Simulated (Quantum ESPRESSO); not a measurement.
**How biaxial strain moves the moments of Mn3GaC**

Wanted: the trend of the moments of Mn3GaC with biaxial strain.

Calculated with Quantum ESPRESSO 7.5; PBE; plane waves with GBRV 1.5 PBE potentials, no spin-orbit coupling.

### 1. The structure

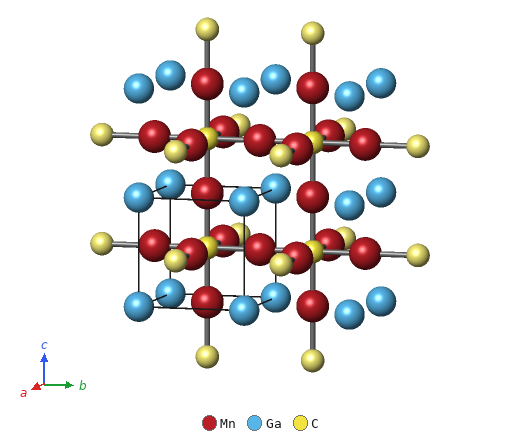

Start, viewed slightly off an axis; manganese red, gallium blue, carbon yellow. 1×2×2 cells are drawn. Some periodic images of atoms are drawn too.

The cell comes from the Crystallography Open Database.

### 2. Biaxial 0.94, ferro +++

Lengths in the Cartesian xy plane scale by the factor; z is kept. Atoms keep their fractional places. Seeded atoms are those given a starting moment.

pw.in

```
&CONTROL
  calculation = 'scf'
  prefix = 'pwscf'
  outdir = './tmp'
  pseudo_dir = './pseudo'
  disk_io = 'nowf'
  tprnfor = .true.
  tstress = .true.
/
&SYSTEM
  ibrav = 0
  celldm(1) = 8
  nat = 5
  ntyp = 3
  ecutwfc = 40
  ecutrho = 280
  nbnd = 50
  occupations = 'smearing'
  smearing = 'mp'
  degauss = 0.00999582
  nspin = 2
  starting_magnetization(1) = 0.2333
  starting_magnetization(2) = 0
  starting_magnetization(3) = 0
/
&ELECTRONS
  conv_thr = 1d-08
  electron_maxstep = 150
  mixing_beta = 0.3
/
ATOMIC_SPECIES
Mn     54.9380 mn_pbe_v1.5.uspp.F.UPF
Ga     69.7230 ga_pbe_v1.4.uspp.F.UPF
C      12.0110 c_pbe_v1.2.uspp.F.UPF
CELL_PARAMETERS alat
   0.8650788253312    0.0000000000000    0.0000000000000
   0.0000000000000    0.8650788253312    0.0000000000000
   0.0000000000000    0.0000000000000    0.9202966226928
ATOMIC_POSITIONS crystal
Mn      0.0000000000    0.5000000000    0.5000000000
Mn      0.5000000000    0.0000000000    0.5000000000
Mn      0.5000000000    0.5000000000    0.0000000000
Ga      0.0000000000    0.0000000000    0.0000000000
C       0.5000000000    0.5000000000    0.5000000000
K_POINTS automatic
8 8 8 0 0 0
```

On the command line:

```sh
> OMP_NUM_THREADS=1 mpirun -n 4 pw.x -nk 4 -in pw.in > pw.out
```

The program printed:

```text
Program PWSCF v.7.5 starts

     Message from routine setup:
     using ibrav=0 with symmetry is DISCOURAGED, use correct ibrav instead

     K-points division:     npool     =       4
     Subspace diagonalization in iterative solution of the eigenvalue problem:

     bravais-lattice index     =            0
     lattice parameter (alat)  =       8.0000  a.u.
     unit-cell volume          =     352.6218 (a.u.)^3
     number of atoms/cell      =            5
     number of atomic types    =            3
     number of electrons       =        68.00
     number of Kohn-Sham states=           50
     kinetic-energy cutoff     =      40.0000  Ry
     charge density cutoff     =     280.0000  Ry
     scf convergence threshold =      1.0E-08
     mixing beta               =       0.3000
     number of iterations used =            8  plain     mixing
     Exchange-correlation= SLA  PW   PBE  PBE
                           (   1   4   3   4   0   0   0)

     celldm(1)=   8.000000  celldm(2)=   0.000000  celldm(3)=   0.000000
     celldm(4)=   0.000000  celldm(5)=   0.000000  celldm(6)=   0.000000

     crystal axes: (cart. coord. in units of alat)
               a(1) = (   0.865079   0.000000   0.000000 )
               a(2) = (   0.000000   0.865079   0.000000 )
               a(3) = (   0.000000   0.000000   0.920297 )

     reciprocal axes: (cart. coord. in units 2 pi/alat)
               b(1) = (  1.155964  0.000000  0.000000 )
               b(2) = (  0.000000  1.155964  0.000000 )
               b(3) = (  0.000000  0.000000  1.086606 )

     PseudoPot. # 1 for Mn read from file:
     mn_pbe_v1.5.uspp.F.UPF
     Pseudo is Ultrasoft + core correction, Zval = 15.0

     PseudoPot. # 2 for Ga read from file:
     ga_pbe_v1.4.uspp.F.UPF
     Pseudo is Ultrasoft + core correction, Zval = 19.0

     PseudoPot. # 3 for C  read from file:
     c_pbe_v1.2.uspp.F.UPF
     Pseudo is Ultrasoft + core correction, Zval =  4.0

     atomic species   valence    mass     pseudopotential
     Mn               15.00    54.93800     Mn( 1.00)
     Ga               19.00    69.72300     Ga( 1.00)
     C                 4.00    12.01100     C ( 1.00)

     Starting magnetic structure
     atomic species   magnetization
     Mn              0.233
     Ga              0.000
     C               0.000

     16 Sym. Ops., with inversion, found

   Cartesian axes

     site n.     atom                  positions (alat units)
         1        Mn     tau(   1) = (   0.0000000   0.4325394   0.4601483  )
         2        Mn     tau(   2) = (   0.4325394   0.0000000   0.4601483  )
         3        Mn     tau(   3) = (   0.4325394   0.4325394   0.0000000  )
         4        Ga     tau(   4) = (   0.0000000   0.0000000   0.0000000  )
         5        C      tau(   5) = (   0.4325394   0.4325394   0.4601483  )

     number of k points=    75  Methfessel-Paxton smearing, width (Ry)=  0.0100
                       cart. coord. in units 2pi/alat
        k(    1) = (   0.0000000   0.0000000   0.0000000), wk =   0.0019531
        k(    2) = (   0.0000000   0.0000000   0.1358258), wk =   0.0039062
        k(    3) = (   0.0000000   0.0000000   0.2716515), wk =   0.0039062
        k(    4) = (   0.0000000   0.0000000   0.4074773), wk =   0.0039062
        k(    5) = (   0.0000000   0.0000000  -0.5433031), wk =   0.0019531
        [... 70 further k-points ...]

     Dense  grid:    27955 G-vectors     FFT dimensions: (  40,  40,  40)

     Smooth grid:    12077 G-vectors     FFT dimensions: (  27,  27,  30)

     Check: negative core charge=   -0.000057
     Generating pointlists ...
     new r_m :   0.1784 (alat units)  1.4274 (a.u.) for type    1
     new r_m :   0.2523 (alat units)  2.0186 (a.u.) for type    2
     new r_m :   0.1784 (alat units)  1.4274 (a.u.) for type    3

     Initial potential from superposition of free atoms

     starting charge      65.4997, renormalised to      68.0000
     Starting wfcs are   55 randomized atomic wfcs

     Self-consistent Calculation

     iteration #  1     ecut=    40.00 Ry     beta= 0.30
     Davidson diagonalization with overlap
     ethr =  1.00E-02,  avg # of iterations =  3.7

     total energy              =   -1058.55714635 Ry
     estimated scf accuracy    <       9.19593031 Ry

     total magnetization       =     5.25 Bohr mag/cell
     absolute magnetization    =     5.62 Bohr mag/cell

     iteration #  2     ecut=    40.00 Ry     beta= 0.30
     Davidson diagonalization with overlap
     ethr =  1.00E-02,  avg # of iterations =  2.0

     total energy              =   -1060.35170123 Ry
     estimated scf accuracy    <       0.36785100 Ry

     total magnetization       =     6.47 Bohr mag/cell
     absolute magnetization    =     7.12 Bohr mag/cell

     [... further iterations left out ...]

     iteration # 21     ecut=    40.00 Ry     beta= 0.30
     Davidson diagonalization with overlap
     ethr =  8.15E-11,  avg # of iterations =  2.1

     total energy              =   -1060.47658700 Ry
     estimated scf accuracy    <       0.00000002 Ry

     total magnetization       =     4.00 Bohr mag/cell
     absolute magnetization    =     4.44 Bohr mag/cell

     iteration # 22     ecut=    40.00 Ry     beta= 0.30
     Davidson diagonalization with overlap
     ethr =  2.48E-11,  avg # of iterations =  2.3

     Magnetic moment per site  (integrated on atomic sphere of radius R)
     atom   1 (R=0.178)  charge= 11.6910  magn=  1.1240
     atom   2 (R=0.178)  charge= 11.6910  magn=  1.1240
     atom   3 (R=0.178)  charge= 11.6715  magn=  1.2681
     atom   4 (R=0.252)  charge= 17.4067  magn= -0.0613
     atom   5 (R=0.178)  charge=  2.8920  magn= -0.0947

     End of self-consistent calculation

     Number of k-points >= 100: set verbosity='high' to print the bands.

     the Fermi energy is    18.1810 ev

!    total energy              =   -1060.47658703 Ry
     estimated scf accuracy    <          1.8E-09 Ry
     smearing contrib. (-TS)   =      -0.00003455 Ry
     internal energy E=F+TS    =   -1060.47655248 Ry

     The total energy is F=E-TS. E is the sum of the following terms:
     one-electron contribution =    -546.94392551 Ry
     hartree contribution      =     315.46400045 Ry
     xc contribution           =    -132.23067318 Ry
     ewald contribution        =    -696.76595424 Ry

     total magnetization       =     4.00 Bohr mag/cell
     absolute magnetization    =     4.44 Bohr mag/cell

     convergence has been achieved in  22 iterations

     Forces acting on atoms (cartesian axes, Ry/au):

     atom    1 type  1   force =     0.00000000    0.00000000    0.00000000
     atom    2 type  1   force =     0.00000000    0.00000000    0.00000000
     atom    3 type  1   force =     0.00000000    0.00000000    0.00000000
     atom    4 type  2   force =     0.00000000    0.00000000    0.00000000
     atom    5 type  3   force =     0.00000000    0.00000000    0.00000000

     Total force =     0.000000     Total SCF correction =     0.000000

     Computing stress (Cartesian axis) and pressure

          total   stress  (Ry/bohr**3)                   (kbar)     P=      145.13
   0.00154979   0.00000000   0.00000000          227.98        0.00        0.00
   0.00000000   0.00154979   0.00000000            0.00      227.98        0.00
   0.00000000   0.00000000  -0.00013987            0.00        0.00      -20.58

=------------------------------------------------------------------------------=
   JOB DONE.
=------------------------------------------------------------------------------=
```

Elapsed: 1.7 min, on 4 MPI ranks of Arm Neoverse V1, shared host; peak memory 0.51 GiB; 7 min of CPU time.

Spin moment in the atom's sphere by atom:

| atom | spin moment in the atom's sphere (μB) |
| --- | --- |
| Mn1 | 1.12 |
| Mn2 | 1.12 |
| Mn3 | 1.27 |
| Ga4 | -0.06 |
| C5 | -0.09 |

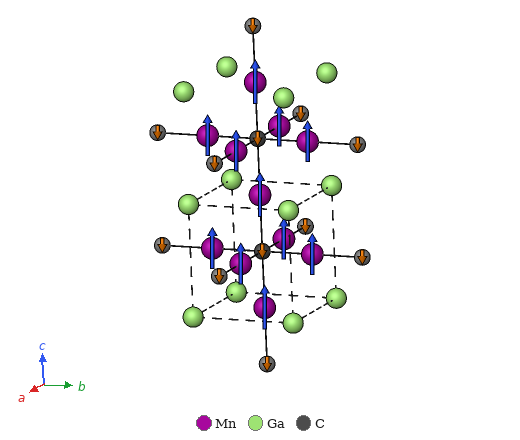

Spin moment in the atom's sphere as arrows, the longest 1.27 μB. Up and down stand for the sign. Arrows give size and sign along the axis of quantisation, drawn up and down the page. Each arrow also spans its atom, so small moments look longer than they are. The two directions have two colours. 1×1×2 cells are drawn. Some periodic images of atoms are drawn too.

Numbers from this step:

| Property | Result |
| --- | --- |
| smearing term TS | 4.70e-4 eV |
| pressure | 14.51 GPa |
| magnetization | 3.999 μB |
| absolute magnetization | 4.439 μB |
| final state | ferromagnetic |

### 3. Biaxial 0.94, ferri ++-

pw.in: that of step 2 with these lines changed.

```diff
@@ -13,6 +13,6 @@
   nat = 5
-  ntyp = 3
+  ntyp = 4
   ecutwfc = 40
   ecutrho = 280
-  nbnd = 50
+  nbnd = 46
   occupations = 'smearing'
@@ -22,4 +22,5 @@
   starting_magnetization(1) = 0.2333
-  starting_magnetization(2) = 0
+  starting_magnetization(2) = -0.2333
   starting_magnetization(3) = 0
+  starting_magnetization(4) = 0
 /
@@ -31,3 +32,4 @@
 ATOMIC_SPECIES
-Mn     54.9380 mn_pbe_v1.5.uspp.F.UPF
+Mn1    54.9380 mn_pbe_v1.5.uspp.F.UPF
+Mn2    54.9380 mn_pbe_v1.5.uspp.F.UPF
 Ga     69.7230 ga_pbe_v1.4.uspp.F.UPF
@@ -39,5 +41,5 @@
 ATOMIC_POSITIONS crystal
-Mn      0.0000000000    0.5000000000    0.5000000000
-Mn      0.5000000000    0.0000000000    0.5000000000
-Mn      0.5000000000    0.5000000000    0.0000000000
+Mn1     0.0000000000    0.5000000000    0.5000000000
+Mn1     0.5000000000    0.0000000000    0.5000000000
+Mn2     0.5000000000    0.5000000000    0.0000000000
 Ga      0.0000000000    0.0000000000    0.0000000000
```

The program printed:

```text
     [... lines left out ...]
Program PWSCF v.7.5 starts
     [... lines left out ...]
     number of atoms/cell      =            5
     [... lines left out ...]
     number of electrons       =        68.00
     number of Kohn-Sham states=           46
     kinetic-energy cutoff     =      40.0000  Ry
     charge density cutoff     =     280.0000  Ry
     scf convergence threshold =      1.0E-08
     [... lines left out ...]
     16 Sym. Ops., with inversion, found
     [... lines left out ...]
     number of k points=    75  Methfessel-Paxton smearing, width (Ry)=  0.0100
     [... lines left out ...]
     iteration # 18     ecut=    40.00 Ry     beta= 0.30
     [... lines left out ...]
     Magnetic moment per site  (integrated on atomic sphere of radius R)
     atom   1 (R=0.178)  charge= 11.6893  magn=  1.1376
     atom   2 (R=0.178)  charge= 11.6893  magn=  1.1376
     atom   3 (R=0.190)  charge= 12.0386  magn= -1.7339
     atom   4 (R=0.252)  charge= 17.4168  magn= -0.0182
     atom   5 (R=0.178)  charge=  2.8944  magn= -0.0235
     [... lines left out ...]
     the Fermi energy is    18.1985 ev
!    total energy              =   -1060.46650101 Ry
     estimated scf accuracy    <          2.8E-09 Ry
     smearing contrib. (-TS)   =       0.00011038 Ry
     [... lines left out ...]
     total magnetization       =     0.67 Bohr mag/cell
     absolute magnetization    =     4.99 Bohr mag/cell
     convergence has been achieved in  18 iterations
     [... lines left out ...]
     Total force =     0.000000     Total SCF correction =     0.000000
     [... lines left out ...]
          total   stress  (Ry/bohr**3)                   (kbar)     P=      174.39
     [... lines left out ...]
```

Elapsed: 81 s, on 4 MPI ranks; peak memory 0.51 GiB; 5.4 min of CPU time.

Spin moment in the atom's sphere by atom:

| atom | spin moment in the atom's sphere (μB) |
| --- | --- |
| Mn1 | 1.14 |
| Mn2 | 1.14 |
| Mn3 | -1.73 |
| Ga4 | -0.02 |
| C5 | -0.02 |

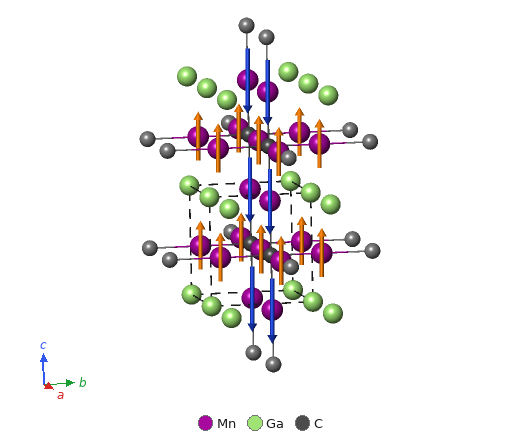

Spin moment in the atom's sphere as arrows, the longest 1.73 μB. Up and down stand for the sign. Arrows give size and sign along the axis of quantisation, drawn up and down the page. The two directions have two colours. 2×1×2 cells are drawn. Some periodic images of atoms are drawn too.

Numbers from this step:

```yaml
smearing_term_ts: -0.001502 eV
pressure: 17.44 GPa
magnetization: 0.673 μB
absolute_magnetization: 4.99 μB
final_state: ferrimagnetic
```

### 4. Biaxial 0.94, no spin polarisation

pw.in

```
&CONTROL
  calculation = 'scf'
  prefix = 'pwscf'
  outdir = './tmp'
  pseudo_dir = './pseudo'
  disk_io = 'nowf'
  tprnfor = .true.
  tstress = .true.
/
&SYSTEM
  ibrav = 0
  celldm(1) = 8
  nat = 5
  ntyp = 3
  ecutwfc = 40
  ecutrho = 280
  nbnd = 44
  occupations = 'smearing'
  smearing = 'mp'
  degauss = 0.00999582
/
&ELECTRONS
  conv_thr = 1d-08
  electron_maxstep = 150
  mixing_beta = 0.3
/
ATOMIC_SPECIES
Mn     54.9380 mn_pbe_v1.5.uspp.F.UPF
Ga     69.7230 ga_pbe_v1.4.uspp.F.UPF
C      12.0110 c_pbe_v1.2.uspp.F.UPF
CELL_PARAMETERS alat
   0.8650788253312    0.0000000000000    0.0000000000000
   0.0000000000000    0.8650788253312    0.0000000000000
   0.0000000000000    0.0000000000000    0.9202966226928
ATOMIC_POSITIONS crystal
Mn      0.0000000000    0.5000000000    0.5000000000
Mn      0.5000000000    0.0000000000    0.5000000000
Mn      0.5000000000    0.5000000000    0.0000000000
Ga      0.0000000000    0.0000000000    0.0000000000
C       0.5000000000    0.5000000000    0.5000000000
K_POINTS automatic
8 8 8 0 0 0
```

The program printed:

```text
     [... lines left out ...]
Program PWSCF v.7.5 starts
     [... lines left out ...]
     number of atoms/cell      =            5
     [... lines left out ...]
     number of electrons       =        68.00
     number of Kohn-Sham states=           44
     kinetic-energy cutoff     =      40.0000  Ry
     charge density cutoff     =     280.0000  Ry
     scf convergence threshold =      1.0E-08
     [... lines left out ...]
     16 Sym. Ops., with inversion, found
     [... lines left out ...]
     number of k points=    75  Methfessel-Paxton smearing, width (Ry)=  0.0100
     [... lines left out ...]
     iteration # 13     ecut=    40.00 Ry     beta= 0.30
     [... lines left out ...]
     the Fermi energy is    18.1015 ev
!    total energy              =   -1060.44394816 Ry
     estimated scf accuracy    <          2.4E-09 Ry
     smearing contrib. (-TS)   =      -0.00034751 Ry
     [... lines left out ...]
     convergence has been achieved in  13 iterations
     [... lines left out ...]
     Total force =     0.000000     Total SCF correction =     0.000000
     [... lines left out ...]
          total   stress  (Ry/bohr**3)                   (kbar)     P=       90.19
     [... lines left out ...]
```

Wall time 29 s (4 MPI ranks); peak memory 0.39 GiB.

Numbers from this step:

- smearing term TS: 0.004728 eV
- pressure: 9.019 GPa
- final state: non-magnetic (no spin polarisation)

### 5. Biaxial 1.06, ferro +++

pw.in: that of step 4 with these lines changed.

```diff
@@ -16,3 +16,3 @@
   ecutrho = 280
-  nbnd = 44
+  nbnd = 50
   occupations = 'smearing'
@@ -20,2 +20,6 @@
   degauss = 0.00999582
+  nspin = 2
+  starting_magnetization(1) = 0.2333
+  starting_magnetization(2) = 0
+  starting_magnetization(3) = 0
 /
@@ -31,4 +35,4 @@
 CELL_PARAMETERS alat
-   0.8650788253312    0.0000000000000    0.0000000000000
-   0.0000000000000    0.8650788253312    0.0000000000000
+   0.9755144200543    0.0000000000000    0.0000000000000
+   0.0000000000000    0.9755144200543    0.0000000000000
    0.0000000000000    0.0000000000000    0.9202966226928
```

The program printed:

```text
     [... lines left out ...]
Program PWSCF v.7.5 starts
     [... lines left out ...]
     number of atoms/cell      =            5
     [... lines left out ...]
     number of electrons       =        68.00
     number of Kohn-Sham states=           50
     kinetic-energy cutoff     =      40.0000  Ry
     charge density cutoff     =     280.0000  Ry
     scf convergence threshold =      1.0E-08
     [... lines left out ...]
     16 Sym. Ops., with inversion, found
     [... lines left out ...]
     number of k points=    75  Methfessel-Paxton smearing, width (Ry)=  0.0100
     [... lines left out ...]
     iteration # 19     ecut=    40.00 Ry     beta= 0.30
     [... lines left out ...]
     Magnetic moment per site  (integrated on atomic sphere of radius R)
     atom   1 (R=0.190)  charge= 11.9911  magn=  2.6381
     atom   2 (R=0.190)  charge= 11.9911  magn=  2.6381
     atom   3 (R=0.190)  charge= 12.0029  magn=  2.1076
     atom   4 (R=0.277)  charge= 17.6870  magn= -0.1681
     atom   5 (R=0.190)  charge=  2.9543  magn= -0.2019
     [... lines left out ...]
     the Fermi energy is    14.0079 ev
!    total energy              =   -1060.44885809 Ry
     estimated scf accuracy    <          6.1E-09 Ry
     smearing contrib. (-TS)   =       0.00015935 Ry
     [... lines left out ...]
     total magnetization       =     8.12 Bohr mag/cell
     absolute magnetization    =     9.15 Bohr mag/cell
     convergence has been achieved in  19 iterations
     [... lines left out ...]
     Total force =     0.000000     Total SCF correction =     0.000000
     [... lines left out ...]
          total   stress  (Ry/bohr**3)                   (kbar)     P=     -142.99
     [... lines left out ...]
```

Run time: 97 s. Hardware: 4 MPI ranks; peak memory 0.61 GiB.

This step gave:

```yaml
smearing_term_ts: -0.002168 eV
pressure: -14.30 GPa
magnetization: 8.125 μB
absolute_magnetization: 9.147 μB
final_state: ferromagnetic
largest_moment: 2.638 μB
```

(Part 1 of 2 ends here.)

[Logs and program files are shortened in this print: banners, set-up blocks, solver, clock and traceback lines can be left out without a mark of their own.]

[Logs are printed without paths, hosts, clocks, repeated set-up lines and the standing remarks that a program may print on its own settings, such as how far it seeks lower states.]

[Hosts, paths, dates, database ids (printed as entryN), source tags and the programs' standing remarks are cut or masked in the printed files.]

[Where a cell is said to come from a database of computed structures, the database is the Materials Project.]
